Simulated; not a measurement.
Geometry relaxation, with input and output: Cu16O3 (part 1 of 5)

- system: Cu16O3 (slab, 19 atoms in the cell)
- method: DFT PBE+D3(BJ), scalar-relativistic, plane waves, PAW, no spin polarisation

The structure derives from an entry of the Crystallography Open Database. The input holds or restrains some coordinates. It belongs to a series of runs on one base structure; here: 1 O3 a cell, upright, over a bridge Cu-Cu site.

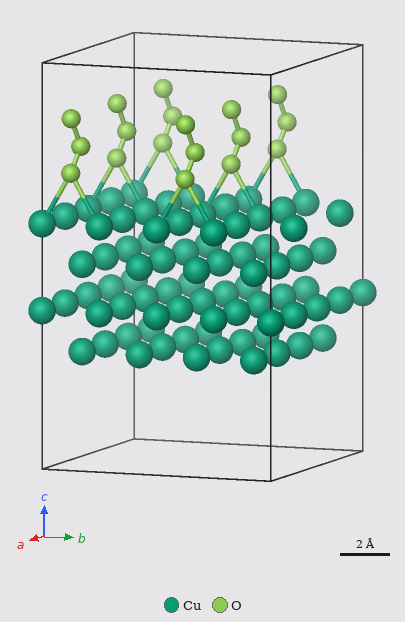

The structure as given in the input (ball-and-stick view of the 2 × 2 repeat of the cell, with the vacuum cut short, seen slightly off an axis). An atom can appear more than once, as a periodic image.

**Input**
```yaml
crystal:
  lattice:
    - [5.0393684365, 0.0, 0.0]
    - [0.0, 5.0393684365, 0.0]
    - [0.0, 0.0, 25.5925573916]
  atoms:
    - { symbol: Cu, position: [0.25, 0.25, 0.3125908785] }
    - { symbol: Cu, position: [0.25, 0.75, 0.3125908785] }
    - { symbol: Cu, position: [0.75, 0.25, 0.3125908785] }
    - { symbol: Cu, position: [0.75, 0.75, 0.3125908785] }
    - { symbol: Cu, position: [0.5, 0.5, 0.3822082197] }
    - { symbol: Cu, position: [0.5, 0.0, 0.3822082197] }
    - { symbol: Cu, position: [0.0, 0.5, 0.3822082197] }
    - { symbol: Cu, position: [0.0, 0.0, 0.3822082197] }
    - { symbol: Cu, position: [0.75, 0.75, 0.4532979803] }
    - { symbol: Cu, position: [0.75, 0.25, 0.4532979803] }
    - { symbol: Cu, position: [0.25, 0.75, 0.4532979803] }
    - { symbol: Cu, position: [0.25, 0.25, 0.4532979803] }
    - { symbol: Cu, position: [0.0, 0.0, 0.5223607329] }
    - { symbol: Cu, position: [0.0, 0.5, 0.5223607329] }
    - { symbol: Cu, position: [0.5, 0.0, 0.5223607329] }
    - { symbol: Cu, position: [0.5, 0.5, 0.5223607329] }
    - { symbol: O, position: [-0.0059368417, 0.2517313868, 0.6937972928] }
    - { symbol: O, position: [-0.1259525001, 0.2868900631, 0.646705477] }
    - { symbol: O, position: [0.0, 0.25, 0.6059787929] }
basis:
  ecutwfc: 420
kpoints:
  mp_grid: { grid: [4, 4, 1] }
hamiltonian:
  xc: pbe
  dispersion: d3bj
scf:
  occupations: { method: gaussian, width: 0.1 }
output:
  forces: true
  eigenvalues: true
relax:
  adjacent_minimum: "off"
  f_tol: 0.04
  max_steps: 100
  constraints: [{ sites: [0, 1, 2, 3, 4, 5, 6, 7] }]
efield:
  axis: 3
  dipole_correction: true
  ramp_width: 0.04
```

Hardware: 4 threads of Intel Xeon (Sapphire Rapids), 16 GiB of memory available, shared host.

Launch command:
```bash
dft run input.yaml --threads 4 --pin off --max-ram 12288MiB --backend cpu --events-out ev --progress --plain --runs-dir out
```

**Output**
```
Engine: dft, x86_64-unknown-linux-gnu
Pseudopotentials: kind: paw
Pseudopotential: Cu, paw, valence charge 19, recommended cutoff 420 eV (normal), Cu.paw
Pseudopotential: O, paw, valence charge 6, recommended cutoff 420 eV (normal), O.paw
Functional definition: PBE
  parameter kappa = 0.804
  parameter beta = 0.06672455060314922
  exchange = pbe_x(kappa = kappa, mu = beta*pi^2/3)
  correlation = pbe_c(beta = beta)
Crystal: 19 atoms, lattice volume = 649.929 Å³
Basis set: ecut = 420 eV, 12729 PW (Γ), exchange–correlation on 72×72×360 points (8 copies of the dense FFT grid, shifted against one another)
Bands: 194, of which v1, the nominal top of the filled ones, is band 161 counted from 1 (160 counted from 0)
Symmetry: 1 space group operations
Space group: P1 (ITA 1), of the structure as read, at distance tolerance 8.7e-5 Å
k-points: 10 of 16 (time reversal used)
Non-local potential: Cu, projectors of the file, l = 0: 3, l = 1: 2, l = 2: 3, l = 3: 1
Non-local potential: O, projectors of the file, l = 0: 2, l = 1: 2, l = 2: 1
PAW form: soft (Blöchl's): semilocal exchange-correlation on the pseudo side does not see the compensation charge
PAW one-centre angular grid: Cu, 590 points (default); XC on 64 Gauss nodes
PAW one-centre angular grid: O, 110 points (default); XC on 64 Gauss nodes
Initial density: superposition of atomic densities (neutral atoms: chi_scale 0, normalization atom), corrected by the library's trained network
Initial wavefunctions: pseudopotential atomic-orbital guess
Functional: x = pbe(κ = 0.804, μ = 0.2195149727645171), c = pbe(β = 0.06672455060314922)
SCF iter   1: F=—  HF=-107698.595496 eV  |F-HF|=—  |Δ(HF+E_count)|=         —  Δρ=9.21e-3  dr2=2.04e0  ethr=1.77e-3  p=-0.308 e·Å  D=-8.57e-2 V/Å  ΔV_dip=2.19 eV  dr2_dipole=4.20e-1  V_vac-E_F(+/−)=6.61/4.42 eV  ⟨swp⟩=10.3  Hψ=9621  notcnv=0  defer=109
efield: sawtooth ramp at fractional position 0.9832 (placed from the atoms, in the widest stretch of the axis that holds none; the zero of the levels goes with the place), width 0.0400; the density the first Hamiltonian is built on has a dipole p = -0.308 e·Å; the dipole correction subtracts the counter field D = -8.57e-2 V/Å, which shifts the + side's vacuum level by +2.19 eV against the − side's; the planar-averaged density in the ramp window peaks in size at 4.1e-5 e/Å³
preconditioner: auto → LDOS  [metal: Δε(μ)=0.009 eV  Ē_g=8.863 eV  σ=0.100 eV  W_gap=0.05  n_scr=138 (ndim 8)  ℏωp=20.3 eV  f_vac=0.627  D(μ)=11.95/eV (n_scr^D=70)  β→1.0]
SCF iter   2: F=—  HF=-107698.475535 eV  |F-HF|=—  |Δ(HF+E_count)|=   1.20e-1  Δρ=5.26e-3  dr2=2.19e-1  ethr=6.32e-4  p=-0.307 e·Å  D=-8.54e-2 V/Å  ΔV_dip=2.19 eV  dr2_dipole=3.79e-2  V_vac-E_F(+/−)=6.73/4.54 eV  ⟨swp⟩=2.0  Hψ=2348  notcnv=0  defer=234
SCF iter   3: F=—  HF=-107698.520744 eV  |F-HF|=—  |Δ(HF+E_count)|=   4.52e-2  Δρ=4.20e-3  dr2=8.91e-2  ethr=6.80e-5  p=-0.324 e·Å  D=-9.03e-2 V/Å  ΔV_dip=2.31 eV  dr2_dipole=3.69e-3  V_vac-E_F(+/−)=6.80/4.48 eV  ⟨swp⟩=2.0  Hψ=2704  notcnv=0  defer=234
SCF iter   4: F=—  HF=-107698.517455 eV  |F-HF|=—  |Δ(HF+E_count)|=   3.29e-3  Δρ=3.49e-3  dr2=6.40e-2  ethr=2.77e-5  p=-0.317 e·Å  D=-8.82e-2 V/Å  ΔV_dip=2.26 eV  dr2_dipole=2.37e-4  V_vac-E_F(+/−)=6.78/4.53 eV  ⟨swp⟩=2.3  Hψ=2642  notcnv=0  defer=234
SCF iter   5: F=—  HF=-107698.514738 eV  |F-HF|=—  |Δ(HF+E_count)|=   2.72e-3  Δρ=1.52e-3  dr2=1.17e-2  ethr=1.99e-5  p=-0.321 e·Å  D=-8.93e-2 V/Å  ΔV_dip=2.29 eV  dr2_dipole=4.57e-4  V_vac-E_F(+/−)=6.82/4.53 eV  ⟨swp⟩=2.0  Hψ=2423  notcnv=0  defer=234
SCF iter   6: F=—  HF=-107698.514420 eV  |F-HF|=—  |Δ(HF+E_count)|=   3.18e-4  Δρ=9.09e-4  dr2=3.96e-3  ethr=3.65e-6  p=-0.324 e·Å  D=-9.02e-2 V/Å  ΔV_dip=2.31 eV  dr2_dipole=3.88e-4  V_vac-E_F(+/−)=6.84/4.53 eV  ⟨swp⟩=2.0  Hψ=2686  notcnv=0  defer=224
SCF iter   7: F=—  HF=-107698.516030 eV  |F-HF|=—  |Δ(HF+E_count)|=   1.61e-3  Δρ=6.05e-4  dr2=1.86e-3  ethr=1.23e-6  p=-0.325 e·Å  D=-9.04e-2 V/Å  ΔV_dip=2.31 eV  dr2_dipole=6.77e-5  V_vac-E_F(+/−)=6.84/4.53 eV  ⟨swp⟩=2.0  Hψ=2722  notcnv=0  defer=218
SCF iter   8: F=—  HF=-107698.517528 eV  |F-HF|=—  |Δ(HF+E_count)|=   1.50e-3  Δρ=4.47e-4  dr2=9.17e-4  ethr=5.78e-7  p=-0.326 e·Å  D=-9.07e-2 V/Å  ΔV_dip=2.32 eV  dr2_dipole=1.07e-6  V_vac-E_F(+/−)=6.84/4.52 eV  ⟨swp⟩=2.0  Hψ=2703  notcnv=0  defer=218
SCF iter   9: F=—  HF=-107698.517466 eV  |F-HF|=—  |Δ(HF+E_count)|=   6.20e-5  Δρ=2.35e-4  dr2=2.63e-4  ethr=2.85e-7  p=-0.326 e·Å  D=-9.08e-2 V/Å  ΔV_dip=2.32 eV  dr2_dipole=1.38e-5  V_vac-E_F(+/−)=6.85/4.52 eV  ⟨swp⟩=2.0  Hψ=2700  notcnv=0  defer=216
SCF iter  10: F=—  HF=-107698.517564 eV  |F-HF|=—  |Δ(HF+E_count)|=   9.72e-5  Δρ=1.46e-4  dr2=9.04e-5  ethr=8.15e-8  p=-0.326 e·Å  D=-9.08e-2 V/Å  ΔV_dip=2.32 eV  dr2_dipole=1.75e-6  V_vac-E_F(+/−)=6.85/4.52 eV  ⟨swp⟩=2.0  Hψ=2756  notcnv=0  defer=205
SCF iter  11: F=—  HF=-107698.517639 eV  |F-HF|=—  |Δ(HF+E_count)|=   7.51e-5  Δρ=1.10e-4  dr2=6.00e-5  ethr=1.24e-8  p=-0.326 e·Å  D=-9.08e-2 V/Å  ΔV_dip=2.32 eV  dr2_dipole=6.43e-6  V_vac-E_F(+/−)=6.85/4.52 eV  ⟨swp⟩=19.8  Hψ=11776  notcnv=0
SCF iter  12: F=-107698.517649 eV  HF=-107698.517650 eV  |F-HF|=1.33e-7  |Δ(HF+E_count)|=   1.09e-5  Δρ=4.24e-5  dr2=1.21e-5  ethr=1.24e-8  p=-0.326 e·Å  D=-9.08e-2 V/Å  ΔV_dip=2.32 eV  dr2_dipole=4.33e-7  V_vac-E_F(+/−)=6.85/4.52 eV  ⟨swp⟩=9.0  Hψ=7692  notcnv=0
SCF 1 converged in 12 iterations: F = -107698.517649 eV  dr2 = 1.21e-5
  greatest PAW one-centre occupation: 1.000 electrons in one spin orbital (limit 2), on the Cu atom at site 12 (counted from 0), in its partial waves of l = 0
relax step   1: F+E_penalty+E_count = -107698.51764949 eV  Δ(F+E_penalty+E_count) = +0.000e0 eV  max|allowed force component| = 4.502e0 eV/Å  Δτ_max = 0.0000 Å  (12 SCF iters, dr2 threshold 4.00e-5 eV, accepted)
Initial density: handed on by an earlier stage of this run
Initial wavefunctions: those handed on with the density
iter 1 solved again at ethr=1.75e-3 eV; its pass at ethr=3.10e-3 eV (dr2=5.65e0 eV) is discarded
SCF iter   1: F=—  HF=-107698.898194 eV  |F-HF|=—  |Δ(HF+E_count)|=         —  Δρ=2.51e-2  dr2=5.69e0  ethr=1.75e-3  p=-0.326 e·Å  D=-9.08e-2 V/Å  ΔV_dip=2.32 eV  dr2_dipole=2.04e0  V_vac-E_F(+/−)=6.91/4.59 eV  ⟨swp⟩=1.4  Hψ=6631  notcnv=0  defer=182
efield: sawtooth ramp at fractional position 0.9832 (handed on by an earlier solve), width 0.0400; the density the first Hamiltonian is built on has a dipole p = -0.326 e·Å; the dipole correction subtracts the counter field D = -9.08e-2 V/Å, which shifts the + side's vacuum level by +2.32 eV against the − side's; the planar-averaged density in the ramp window peaks in size at 2.8e-5 e/Å³
preconditioner: auto → LDOS  [metal: Δε(μ)=0.021 eV  Ē_g=8.896 eV  σ=0.100 eV  W_gap=0.12  n_scr=138 (ndim 8)  ℏωp=20.3 eV  f_vac=0.627  D(μ)=11.91/eV (n_scr^D=70)  β→1.0]
SCF iter   2: F=—  HF=-107698.649869 eV  |F-HF|=—  |Δ(HF+E_count)|=   2.48e-1  Δρ=6.44e-3  dr2=1.31e-1  ethr=1.75e-3  p=-0.330 e·Å  D=-9.19e-2 V/Å  ΔV_dip=2.35 eV  dr2_dipole=1.17e-2  V_vac-E_F(+/−)=6.88/4.52 eV  ⟨swp⟩=2.0  Hψ=2704  notcnv=0  defer=182
SCF iter   3: F=—  HF=-107698.778226 eV  |F-HF|=—  |Δ(HF+E_count)|=   1.28e-1  Δρ=3.82e-3  dr2=9.13e-2  ethr=4.07e-5  p=-0.326 e·Å  D=-9.08e-2 V/Å  ΔV_dip=2.32 eV  dr2_dipole=9.53e-3  V_vac-E_F(+/−)=6.84/4.52 eV  ⟨swp⟩=3.0  Hψ=3590  notcnv=0  defer=248
SCF iter   4: F=—  HF=-107698.784215 eV  |F-HF|=—  |Δ(HF+E_count)|=   5.99e-3  Δρ=3.27e-3  dr2=5.67e-2  ethr=2.84e-5  p=-0.324 e·Å  D=-9.02e-2 V/Å  ΔV_dip=2.31 eV  dr2_dipole=5.52e-3  V_vac-E_F(+/−)=6.84/4.53 eV  ⟨swp⟩=2.0  Hψ=2672  notcnv=0  defer=248
SCF iter   5: F=—  HF=-107698.779286 eV  |F-HF|=—  |Δ(HF+E_count)|=   4.93e-3  Δρ=1.83e-3  dr2=1.83e-2  ethr=1.76e-5  p=-0.325 e·Å  D=-9.05e-2 V/Å  ΔV_dip=2.31 eV  dr2_dipole=5.18e-4  V_vac-E_F(+/−)=6.84/4.52 eV  ⟨swp⟩=2.0  Hψ=2516  notcnv=0  defer=248
SCF iter   6: F=—  HF=-107698.781764 eV  |F-HF|=—  |Δ(HF+E_count)|=   2.48e-3  Δρ=1.27e-3  dr2=7.77e-3  ethr=5.69e-6  p=-0.324 e·Å  D=-9.03e-2 V/Å  ΔV_dip=2.31 eV  dr2_dipole=1.80e-4  V_vac-E_F(+/−)=6.83/4.52 eV  ⟨swp⟩=2.0  Hψ=2655  notcnv=0  defer=248
SCF iter   7: F=—  HF=-107698.780198 eV  |F-HF|=—  |Δ(HF+E_count)|=   1.57e-3  Δρ=9.09e-4  dr2=4.39e-3  ethr=2.41e-6  p=-0.324 e·Å  D=-9.01e-2 V/Å  ΔV_dip=2.31 eV  dr2_dipole=5.01e-4  V_vac-E_F(+/−)=6.83/4.52 eV  ⟨swp⟩=2.0  Hψ=2634  notcnv=0  defer=248
SCF iter   8: F=—  HF=-107698.781526 eV  |F-HF|=—  |Δ(HF+E_count)|=   1.33e-3  Δρ=6.26e-4  dr2=2.45e-3  ethr=1.36e-6  p=-0.323 e·Å  D=-8.99e-2 V/Å  ΔV_dip=2.30 eV  dr2_dipole=3.34e-4  V_vac-E_F(+/−)=6.82/4.52 eV  ⟨swp⟩=2.0  Hψ=2659  notcnv=0  defer=248
SCF iter   9: F=—  HF=-107698.782362 eV  |F-HF|=—  |Δ(HF+E_count)|=   8.36e-4  Δρ=4.48e-4  dr2=9.43e-4  ethr=7.61e-7  p=-0.322 e·Å  D=-8.98e-2 V/Å  ΔV_dip=2.30 eV  dr2_dipole=7.72e-7  V_vac-E_F(+/−)=6.82/4.52 eV  ⟨swp⟩=2.0  Hψ=2641  notcnv=0  defer=247
SCF iter  10: F=—  HF=-107698.782385 eV  |F-HF|=—  |Δ(HF+E_count)|=   2.32e-5  Δρ=2.91e-4  dr2=4.91e-4  ethr=2.93e-7  p=-0.322 e·Å  D=-8.97e-2 V/Å  ΔV_dip=2.30 eV  dr2_dipole=5.14e-6  V_vac-E_F(+/−)=6.82/4.52 eV  ⟨swp⟩=2.0  Hψ=2559  notcnv=0  defer=247
SCF iter  11: F=—  HF=-107698.782507 eV  |F-HF|=—  |Δ(HF+E_count)|=   1.21e-4  Δρ=1.62e-4  dr2=1.73e-4  ethr=1.53e-7  p=-0.322 e·Å  D=-8.97e-2 V/Å  ΔV_dip=2.30 eV  dr2_dipole=4.61e-6  V_vac-E_F(+/−)=6.82/4.52 eV  ⟨swp⟩=2.0  Hψ=2641  notcnv=0  defer=243
SCF iter  12: F=-107698.782614 eV  HF=-107698.782592 eV  |F-HF|=2.16e-5  |Δ(HF+E_count)|=   8.54e-5  Δρ=9.41e-5  dr2=4.32e-5  ethr=3.11e-8  p=-0.322 e·Å  D=-8.97e-2 V/Å  ΔV_dip=2.30 eV  dr2_dipole=9.28e-8  V_vac-E_F(+/−)=6.82/4.52 eV  ⟨swp⟩=14.4  Hψ=9927  notcnv=0
SCF 2 converged in 12 iterations: F = -107698.782614 eV  dr2 = 4.32e-5
[... from here on the iterations of each SCF are left out, up to the last one ...]
relax step   2: F+E_penalty+E_count = -107698.78261371 eV  Δ(F+E_penalty+E_count) = -2.650e-1 eV  max|allowed force component| = 3.518e0 eV/Å  Δτ_max = 0.1645 Å  (12 SCF iters, dr2 threshold 1.00e-4 eV, accepted)
[... from here on the SCF iterations and repeated set-up lines of each step are left out, up to the last step ...]
SCF 3 converged in 10 iterations: F = -107699.177140 eV  dr2 = 8.22e-5
relax step   3: F+E_penalty+E_count = -107699.17714015 eV  Δ(F+E_penalty+E_count) = -3.945e-1 eV  max|allowed force component| = 2.119e0 eV/Å  Δτ_max = 0.1934 Å  (10 SCF iters, dr2 threshold 1.00e-4 eV, accepted)
SCF 4 converged in 14 iterations: F = -107699.579205 eV  dr2 = 3.43e-5
relax step   4: F+E_penalty+E_count = -107699.57920453 eV  Δ(F+E_penalty+E_count) = -4.021e-1 eV  max|allowed force component| = 1.789e0 eV/Å  Δτ_max = 0.1993 Å  (14 SCF iters, dr2 threshold 1.00e-4 eV, accepted)
SCF 5 converged in 14 iterations: F = -107699.892284 eV  dr2 = 2.95e-5
relax step   5: F+E_penalty+E_count = -107699.89228371 eV  Δ(F+E_penalty+E_count) = -3.131e-1 eV  max|allowed force component| = 9.146e-1 eV/Å  Δτ_max = 0.1940 Å  (14 SCF iters, dr2 threshold 1.00e-4 eV, accepted)
SCF 6 converged in 13 iterations: F = -107700.053941 eV  dr2 = 3.48e-5
relax step   6: F+E_penalty+E_count = -107700.05394113 eV  Δ(F+E_penalty+E_count) = -1.617e-1 eV  max|allowed force component| = 6.002e-1 eV/Å  Δτ_max = 0.2000 Å  (13 SCF iters, dr2 threshold 1.00e-4 eV, accepted)
SCF 7 converged in 14 iterations: F = -107700.140148 eV  dr2 = 7.56e-6
relax step   7: F+E_penalty+E_count = -107700.14014756 eV  Δ(F+E_penalty+E_count) = -8.621e-2 eV  max|allowed force component| = 7.488e-1 eV/Å  Δτ_max = 0.1949 Å  (14 SCF iters, dr2 threshold 9.41e-5 eV, accepted)
SCF 8 converged in 16 iterations: F = -107700.300812 eV  dr2 = 5.18e-7
relax step   8: F+E_penalty+E_count = -107700.30081248 eV  Δ(F+E_penalty+E_count) = -1.607e-1 eV  max|allowed force component| = 7.572e-1 eV/Å  Δτ_max = 0.1947 Å  (16 SCF iters, dr2 threshold 1.00e-4 eV, accepted)
SCF 9 converged in 13 iterations: F = -107700.491950 eV  dr2 = 2.04e-5
relax step   9: F+E_penalty+E_count = -107700.49195016 eV  Δ(F+E_penalty+E_count) = -1.911e-1 eV  max|allowed force component| = 6.967e-1 eV/Å  Δτ_max = 0.1953 Å  (13 SCF iters, dr2 threshold 1.00e-4 eV, accepted)
SCF 10 converged in 15 iterations: F = -107700.670840 eV  dr2 = 1.15e-5
relax step  10: F+E_penalty+E_count = -107700.67084049 eV  Δ(F+E_penalty+E_count) = -1.789e-1 eV  max|allowed force component| = 4.445e-1 eV/Å  Δτ_max = 0.2000 Å  (15 SCF iters, dr2 threshold 1.00e-4 eV, accepted)
SCF 11 converged in 14 iterations: F = -107700.745540 eV  dr2 = 2.61e-5
relax step  11: F+E_penalty+E_count = -107700.74554041 eV  Δ(F+E_penalty+E_count) = -7.470e-2 eV  max|allowed force component| = 3.020e-1 eV/Å  Δτ_max = 0.2000 Å  (14 SCF iters, dr2 threshold 8.04e-5 eV, accepted)
SCF 12 converged in 16 iterations: F = -107700.798499 eV  dr2 = 1.49e-5
relax step  12: F+E_penalty+E_count = -107700.79849855 eV  Δ(F+E_penalty+E_count) = -5.296e-2 eV  max|allowed force component| = 1.526e-1 eV/Å  Δτ_max = 0.1963 Å  (16 SCF iters, dr2 threshold 3.71e-5 eV, accepted)
SCF 13 converged in 17 iterations: F = -107700.850384 eV  dr2 = 5.92e-6
relax step  13: F+E_penalty+E_count = -107700.85038353 eV  Δ(F+E_penalty+E_count) = -5.188e-2 eV  max|allowed force component| = 2.082e-1 eV/Å  Δτ_max = 0.1953 Å  (17 SCF iters, dr2 threshold 5.95e-6 eV, accepted)
SCF 14 converged in 16 iterations: F = -107700.913060 eV  dr2 = 3.45e-6
relax step  14: F+E_penalty+E_count = -107700.91306000 eV  Δ(F+E_penalty+E_count) = -6.268e-2 eV  max|allowed force component| = 1.764e-1 eV/Å  Δτ_max = 0.1951 Å  (16 SCF iters, dr2 threshold 1.11e-5 eV, accepted)
SCF 15 converged in 14 iterations: F = -107700.977007 eV  dr2 = 2.02e-5
relax step  15: F+E_penalty+E_count = -107700.97700680 eV  Δ(F+E_penalty+E_count) = -6.395e-2 eV  max|allowed force component| = 1.793e-1 eV/Å  Δτ_max = 0.1951 Å  (14 SCF iters, dr2 threshold 2.23e-5 eV, accepted)
SCF 16 converged in 14 iterations: F = -107701.027825 eV  dr2 = 1.88e-5
```
